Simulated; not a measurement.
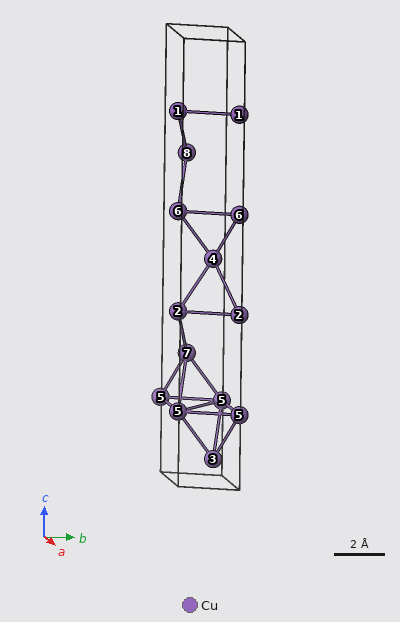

Fig. 1: The structure (ball-and-stick view of the cell of the calculation, set on other vectors, seen slightly off an axis; atoms are numbered from 1 in the order of the input). Near neighbours in the crystal (not all of them lie inside the picture): Cu has 9 Cu at 2.57 Å; Cu has 12 Cu at 2.57 Å.

# Single-point calculation of Cu

System: Cu (P1, 8 atoms in the cell).
Method: DFT PBE, scalar-relativistic, plane waves, PAW, PAW set soft_1, no spin polarisation.

The structure derives from a Materials Project entry. Figures and captions count atoms from 1; the log counts them from 0 in places.

### The program's output
```
Engine: dft, x86_64-unknown-linux-gnu
Pseudopotentials: kind: paw
Pseudopotential: Cu, paw, valence charge 19, recommended cutoff 420 eV (normal), [file]
Functional definition: PBE
  parameter kappa = 0.804
  parameter beta = 0.06672455060314922
  exchange = pbe_x(kappa = kappa, mu = beta*pi^2/3)
  correlation = pbe_c(beta = beta)
Crystal: 8 atoms, lattice volume = 108.185 Å³
Basis set: ecut = 520 eV, 2927 PW (Γ), exchange–correlation on 40×40×288 points (8 copies of the dense FFT grid, shifted against one another)
Bands: 92, of which v1, the nominal top of the filled ones, is band 76 counted from 1 (75 counted from 0)
Symmetry: 1 space group operations
Space group: P1 (ITA 1), of the structure as read, at distance tolerance 4.8e-5 Å
k-points: 434 of 867 (time reversal used)
Non-local potential: Cu, projectors of the file, l = 0: 3, l = 1: 2, l = 2: 3, l = 3: 1
PAW form: soft (Blöchl's): semilocal exchange-correlation on the pseudo side does not see the compensation charge
PAW one-centre angular grid: Cu, 590 points (default); XC on 64 Gauss nodes
Initial density: superposition of atomic densities (chi_scale 0.1, normalization cell)
Initial wavefunctions: pseudopotential atomic-orbital guess
Functional: x = pbe(κ = 0.804, μ = 0.2195149727645171), c = pbe(β = 0.06672455060314922)
SCF iter   1: F=—  HF=-53007.524383 eV  |F-HF|=—  |Δ(HF+E_count)|=         —  Δρ=2.46e-1  dr2=3.96e1  ethr=3.10e-3  ⟨swp⟩=5.0  Hψ=127640  notcnv=0  defer=1113
preconditioner: auto → LDOS  [metal: Δε(μ)=0.023 eV  Ē_g=9.207 eV  σ=0.150 eV  W_gap=0.09  n_scr=38 (ndim 8)  ℏωp=33.5 eV  f_vac=0.105  D(μ)=3.75/eV (n_scr^D=14)  β→1.0]
SCF iter   2: F=—  HF=-53058.495435 eV  |F-HF|=—  |Δ(HF+E_count)|=    5.10e1  Δρ=5.26e-1  dr2=1.66e2  ethr=3.10e-3  ⟨swp⟩=4.0  Hψ=123005  notcnv=0  defer=3834  recentre
SCF iter   3: F=—  HF=-53001.143080 eV  |F-HF|=—  |Δ(HF+E_count)|=    5.74e1  Δρ=6.58e-2  dr2=3.49e0  ethr=3.10e-3  ⟨swp⟩=4.0  Hψ=108646  notcnv=0  defer=4313
SCF iter   4: F=—  HF=-53000.705390 eV  |F-HF|=—  |Δ(HF+E_count)|=   4.38e-1  Δρ=3.35e-2  dr2=6.78e-1  ethr=2.30e-3  ⟨swp⟩=2.2  Hψ=65791  notcnv=0  defer=4091
SCF iter   5: F=—  HF=-53000.578553 eV  |F-HF|=—  |Δ(HF+E_count)|=   1.27e-1  Δρ=1.00e-2  dr2=1.28e-1  ethr=4.46e-4  ⟨swp⟩=2.0  Hψ=62076  notcnv=0  defer=4145
SCF iter   6: F=—  HF=-53000.579932 eV  |F-HF|=—  |Δ(HF+E_count)|=   1.38e-3  Δρ=2.92e-3  dr2=8.26e-3  ethr=8.39e-5  ⟨swp⟩=1.7  Hψ=40705  notcnv=0  defer=4145
SCF iter   7: F=—  HF=-53000.580688 eV  |F-HF|=—  |Δ(HF+E_count)|=   7.57e-4  Δρ=1.10e-3  dr2=1.10e-3  ethr=5.44e-6  ⟨swp⟩=2.0  Hψ=52907  notcnv=0  defer=4145
SCF iter   8: F=—  HF=-53000.581116 eV  |F-HF|=—  |Δ(HF+E_count)|=   4.28e-4  Δρ=8.49e-4  dr2=6.74e-4  ethr=7.24e-7  ⟨swp⟩=2.0  Hψ=54351  notcnv=0  defer=4145
SCF iter   9: F=—  HF=-53000.581123 eV  |F-HF|=—  |Δ(HF+E_count)|=   6.67e-6  Δρ=5.04e-4  dr2=2.31e-4  ethr=4.43e-7  ⟨swp⟩=1.5  Hψ=39224  notcnv=0  defer=4145
SCF iter  10: F=—  HF=-53000.581105 eV  |F-HF|=—  |Δ(HF+E_count)|=   1.78e-5  Δρ=8.77e-5  dr2=8.09e-6  ethr=1.52e-7  ⟨swp⟩=2.4  Hψ=46026  notcnv=0  defer=4145
SCF iter  11: F=—  HF=-53000.581103 eV  |F-HF|=—  |Δ(HF+E_count)|=   2.71e-6  Δρ=2.98e-5  dr2=9.48e-7  ethr=5.32e-9  ⟨swp⟩=2.0  Hψ=50769  notcnv=0  defer=4145
SCF iter  12: F=—  HF=-53000.581103 eV  |F-HF|=—  |Δ(HF+E_count)|=   2.96e-7  Δρ=2.34e-5  dr2=4.47e-7  ethr=6.24e-10  ⟨swp⟩=2.0  Hψ=53993  notcnv=0  defer=4145
SCF iter  13: F=-53000.581103 eV  HF=-53000.581103 eV  |F-HF|=6.26e-8  |Δ(HF+E_count)|=   1.80e-8  Δρ=7.29e-6  dr2=8.01e-8  ethr=6.58e-11  ⟨swp⟩=13.2  Hψ=322289  notcnv=0
SCF 1 converged in 13 iterations: F = -53000.581103 eV  dr2 = 8.01e-8
  greatest PAW one-centre occupation: 1.000 electrons in one spin orbital (limit 2), on the Cu atom at site 0 (counted from 0), in its partial waves of l = 0
```

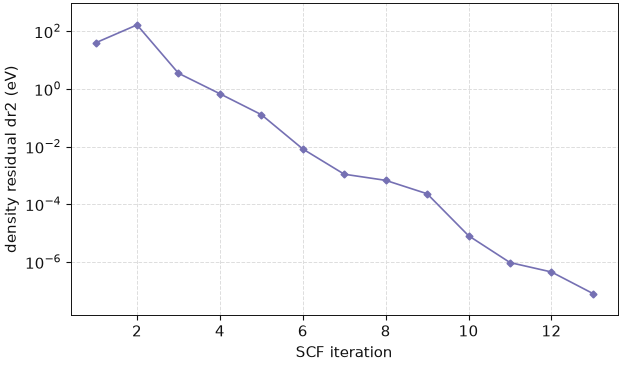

Fig. 2: Convergence of the self-consistent field: density residual dr2 against the SCF iteration. The residual comes down, with one marked jump up, by a factor of about 4, at step 2.

```
SCF converged after 13 iterations
Free energy (F): -53000.581103 eV
Harris-Foulkes:  -53000.581103 eV  (|F-HF|=6.26e-8)
Internal energy: -53000.547124 eV  (E = F + TS)
E sigma→0 (E₀):  -53000.564113 eV
Entropy (-TS):   -0.033979 eV (-4.247 meV/atom)
Fermi energy:    13.745072 eV
--- Per-component energies (eV) ---
  E_band       = -3323.026939
  E_kinetic    = 2087.903406
  E_local      = -53349.556139  (includes V_loc(G=0)·N_el)
  E_nonlocal   = 7136.938441
  E_hartree    = 23732.798957
  E_xc         = -548.160499
  E_vxc        = -707.551178  (∫ρ·V_xc dr)
  E_paw        = -14533.080202  (= ΣΔE_a)
  E_vpaw       = -5956.415650  (= ΣTr[D̂ρ^β])
  E_aug_tail   = 0.002549  (compensation charges beyond the density's cutoff)
  E_ewald      = -17527.393637
  E_smearing   = -0.033979  (= −TS)
  E_closure    = -0.000000  (closes the sum)
  Σ components = -53000.581103   (vs F -53000.581103, Δ=0.00e0)
--- Forces (eV/Å), atoms counted from 1 ---
  atom   1  Cu    -0.00016927    -0.00006659     0.05402025
  atom   2  Cu     0.00000358     0.00003909     0.02413533
  atom   3  Cu     0.00017073     0.00005911    -0.02394443
  atom   4  Cu     0.00014776     0.00010700    -0.02959302
  atom   5  Cu     0.00001673     0.00000738    -0.07778140
  atom   6  Cu    -0.00006236    -0.00005404     0.05108493
  atom   7  Cu    -0.00008146    -0.00009031    -0.04372434
  atom   8  Cu    -0.00002664    -0.00000173     0.04579445
  max |Σ_I F_I| component: 8.24e-6 eV/Å
--- Stress (GPa, compression-positive) ---
       -2.045355      -0.000673       0.001578
       -0.000673      -2.044115      -0.000597
        0.001578      -0.000597      -0.908389
  P = ⅓ Tr σ = -1.6660 GPa (-16.660 kbar)
--- Band table (eV; the first three rows and the last of 434) ---
  k-point 0: bands = ["-98.8632", "-98.8591", "-98.8525", "-98.8452", "-98.8190", "-98.8117", "-98.5291", "-98.5291", "-56.2648", "-56.2480", "-56.2194", "-56.1970", "-56.1970", "-56.1927", "-56.1926", "-56.1902", "-56.1849", "-56.1848", "-56.1769", "-56.1768", "-56.1729", "-56.1665", "-56.1523", "-56.1523", "-56.1460", "-56.1459", "-55.8900", "-55.8899", "-55.8890", "-55.8889", "-55.8549", "-55.8541", "4.5120", "4.8998", "5.5007", "6.3197", "7.1658", "8.0494", "8.4822", "8.6671", "10.5402", "10.5475", "10.6721", "10.7076", "10.7145", "10.7145", "10.7274", "10.7274", "10.7703", "10.7703", "10.8131", "10.8260", "10.8260", "10.8625", "10.8625", "10.8887", "10.8887", "11.1019", "11.1019", "11.1078", "11.1150", "11.1150", "11.4316", "11.4316", "11.5241", "11.5242", "11.5505", "11.6190", "11.6191", "11.7551", "11.7551", "11.8820", "11.8821", "11.9960", "11.9961", "12.1163", "12.1166", "12.1328", "12.1330", "12.8237", "13.8304", "18.4454", "19.2117", "22.8029", "22.9200", "27.6814", "28.2381", "33.2760", "34.0110", "34.8797", "35.1102", "35.3986"]
  k-point 1: bands = ["-98.8632", "-98.8591", "-98.8525", "-98.8452", "-98.8190", "-98.8117", "-98.5291", "-98.5291", "-56.2648", "-56.2480", "-56.2194", "-56.1970", "-56.1970", "-56.1927", "-56.1926", "-56.1902", "-56.1849", "-56.1848", "-56.1769", "-56.1768", "-56.1729", "-56.1665", "-56.1523", "-56.1523", "-56.1460", "-56.1459", "-55.8900", "-55.8899", "-55.8890", "-55.8889", "-55.8549", "-55.8541", "4.5134", "4.8937", "5.5157", "6.2901", "7.2119", "7.9960", "8.5214", "8.6532", "10.5438", "10.5478", "10.6758", "10.7061", "10.7145", "10.7145", "10.7274", "10.7274", "10.7703", "10.7703", "10.8260", "10.8260", "10.8266", "10.8625", "10.8625", "10.8887", "10.8887", "11.0019", "11.1019", "11.1019", "11.1150", "11.1150", "11.4316", "11.4316", "11.5241", "11.5242", "11.6190", "11.6190", "11.7551", "11.7551", "11.7731", "11.8820", "11.8821", "11.9959", "11.9961", "12.1164", "12.1165", "12.1328", "12.1330", "12.5602", "14.0001", "18.0348", "20.0239", "21.3831", "24.4505", "26.1830", "29.7813", "31.7522", "34.8784", "35.0735", "35.2263", "35.3988"]
  k-point 2: bands = ["-98.8629", "-98.8588", "-98.8522", "-98.8450", "-98.8187", "-98.8114", "-98.5288", "-98.5288", "-56.2638", "-56.2475", "-56.2196", "-56.2000", "-56.1977", "-56.1950", "-56.1934", "-56.1915", "-56.1855", "-56.1852", "-56.1798", "-56.1774", "-56.1725", "-56.1668", "-56.1548", "-56.1529", "-56.1485", "-56.1466", "-55.8925", "-55.8915", "-55.8906", "-55.8896", "-55.8547", "-55.8538", "4.6225", "5.0088", "5.6075", "6.4223", "7.2644", "8.1389", "8.5635", "8.7377", "10.4891", "10.5152", "10.6234", "10.6485", "10.6891", "10.7178", "10.7513", "10.7541", "10.7594", "10.7778", "10.8069", "10.8305", "10.8564", "10.8628", "10.8990", "10.9003", "10.9223", "11.0013", "11.0811", "11.1192", "11.1331", "11.1476", "11.3172", "11.4070", "11.4094", "11.5138", "11.5157", "11.6183", "11.6357", "11.7529", "11.7797", "11.8662", "11.8827", "11.9576", "11.9988", "12.1022", "12.1181", "12.1341", "12.2757", "13.2505", "14.0209", "18.5043", "19.2830", "22.8440", "23.0562", "27.7586", "28.3408", "32.9911", "33.2333", "33.4087", "33.7983", "34.1279"]
  k-point 433: bands = ["-98.8534", "-98.8482", "-98.8441", "-98.8382", "-98.8103", "-98.8029", "-98.5202", "-98.5202", "-56.2783", "-56.2750", "-56.2676", "-56.2619", "-56.2364", "-56.2342", "-56.2203", "-56.2169", "-56.2139", "-56.2096", "-56.2045", "-56.2017", "-56.1949", "-56.1914", "-56.1771", "-56.1730", "-56.1694", "-56.1668", "-55.9660", "-55.9650", "-55.9112", "-55.9102", "-55.8469", "-55.8462", "8.8150", "8.9152", "8.9804", "9.0921", "9.2009", "9.2542", "9.4222", "9.5416", "9.5975", "9.6806", "9.7682", "9.9359", "10.2075", "10.4219", "10.5074", "10.5882", "10.7217", "10.8183", "10.8967", "11.0487", "11.0721", "11.2559", "11.2998", "11.3557", "11.6072", "11.6432", "11.7315", "11.8908", "11.9690", "12.0123", "12.0548", "12.0802", "12.1007", "12.1223", "12.1400", "12.1555", "12.1673", "12.1938", "12.3388", "12.3479", "13.5562", "13.8734", "14.1683", "14.5138", "14.8915", "15.1505", "15.3121", "15.3636", "18.2276", "18.3634", "18.5100", "18.9766", "19.6308", "20.6589", "21.2977", "21.5414", "22.4340", "23.8384", "24.4215", "25.0483"]
```

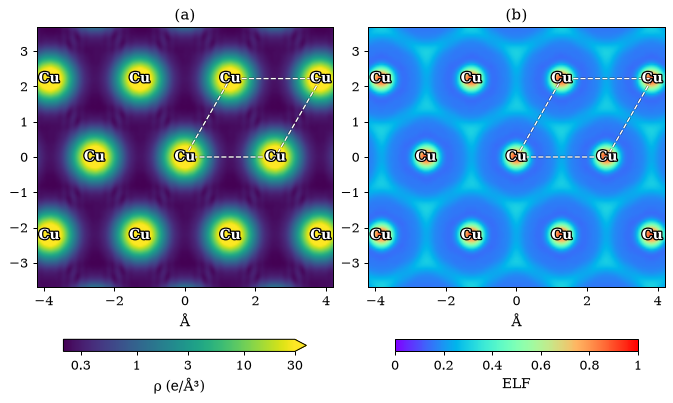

Fig. 3: (a) valence electron density; (b) ELF on the (001) plane of the conventional cell. Atoms in the plane: Cu. Cu–Cu (2.57 Å): ρ at the midpoint is about 0.32 e/Å³, with its minimum of 0.24 e/Å³ about 1.1 Å from Cu; the ELF is about 0.25 at the midpoint; no shared electron pair. Away from the nuclei the density in this plane falls to 0.21 e/Å³ at its lowest. The strong features right at Cu lie inside the PAW spheres (semicore, d or f shells) and say nothing about bonding. Core electrons are frozen (PAW), so the fields are smoothed inside the atomic spheres.

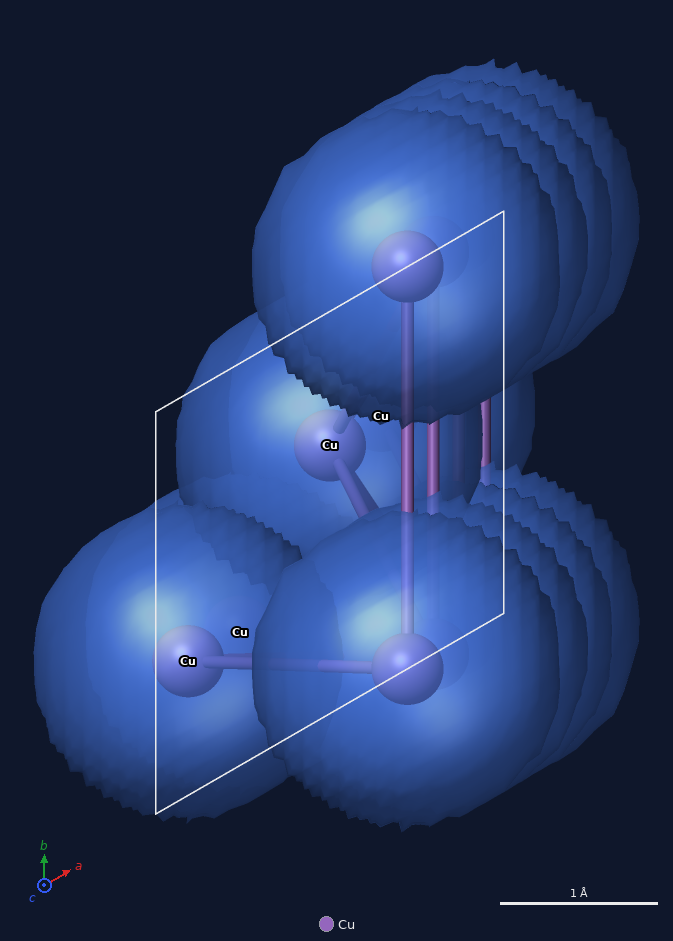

Fig. 4: Isosurface of the valence pseudo-density at 0.4 e/Å³ (blue), seen along the c axis. Sticks mark near contacts. The outline is the cell set on symmetry axes. At this value the density breaks into separate islands; it holds about 90 % of the electrons treated as valence (semicore included). It is pinched off along the Cu–Cu (2.57 Å) contacts. On the grid the lowest density along these lines, outside the cores, is 0.24 e/Å³ (Cu–Cu, 2.57 Å).

This output came from the following input.

### Input
```yaml
crystal:
  lattice:
    - [-2.566321691, 0.0, 0.0]
    - [-1.2831608455, -2.2224997787, 0.0]
    - [-0.4277202818, 0.7408332595, 18.9676722891]
  atoms:
    - { symbol: Cu, position: [-0.2762541186, 1.2762541186, 0.8287623558] }
    - { symbol: Cu, position: [-0.1289185887, 1.1289185887, 0.3867557661] }
    - { symbol: Cu, position: [0.3149163921, 0.3517502746, 0.0552508237] }
    - { symbol: Cu, position: [0.1675808622, 0.4990858045, 0.4972574135] }
    - { symbol: Cu, position: [-0.0552508237, 0.0552508237, 0.1657524712] }
    - { symbol: Cu, position: [-0.2025863536, 0.2025863536, 0.6077590609] }
    - { symbol: Cu, position: [0.5745819605, 0.7587513729, 0.2762541186] }
    - { symbol: Cu, position: [0.4272464305, 0.9060869028, 0.7182607084] }
basis:
  ecutwfc: 520.0
kpoints:
  mp_grid: { grid: [17, 17, 3] }
hamiltonian:
  xc: pbe
  pseudopotentials: { kind: paw, paw: { folder: soft_1 } }
scf:
  occupations: { method: gaussian, width: 0.15 }
output:
  forces: true
  stress: true
  eigenvalues: true
  write_density: true
  write_potential: true
  elf: true
  volumetric_format: npy
```

Command:
```bash
dft run input.yaml --threads 4 --pin off --max-ram 8192MiB --backend cpu --events-out ev --progress --plain --runs-dir out
```

### Summary

```json
{"quantity": "outcome", "value": "converged"}
{"quantity": "space group (tolerance 0.01 Å)", "value": "P1 (1)"}
{"quantity": "electrons treated", "value": "152"}
{"quantity": "free energy", "value": "−53000.5811 eV"}
{"quantity": "Fermi energy", "value": "13.745 eV"}
{"quantity": "gap on the k-point mesh", "value": "none (metallic)"}
{"quantity": "pressure", "value": "−1.67 GPa"}
{"quantity": "largest force (length of the vector)", "value": "0.078 eV/Å"}
{"quantity": "hardware", "value": "4 threads of AMD EPYC (Zen 3), 32 GiB of memory available, shared host"}
{"quantity": "wall time", "value": "4.1 min (CPU time 16 min)"}
{"quantity": "peak memory", "value": "3.7 GiB"}
```
